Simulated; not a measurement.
# LaRu₂: crystal structure

LaRu₂ (space group Fd3̄m, No. 227); a = 7.515 Å. This is the relaxed structure, by PBEsol with D3(BJ) dispersion.

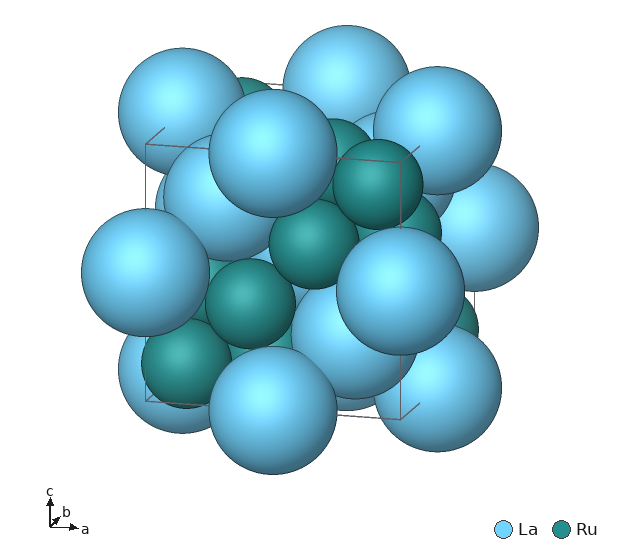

Balls are drawn so that nearest neighbours touch.

Each La has four La neighbours, 3.25 Å away, at the corners of a regular tetrahedron. Each Ru has six La and six Ru neighbours, six at 2.66 Å and six at 3.12 Å, at the corners of a distorted icosahedron.

With 8 formula units in a cell of 424.4 Å³ the density is 10.67 g/cm³.

Cost of the run (cell relaxation, PBEsol+D3(BJ), LaRu2, 6 atoms, k-mesh 8×8×8, cutoff 420 eV): 21 s of wall time on 4 threads of Arm Neoverse V1, shared host.
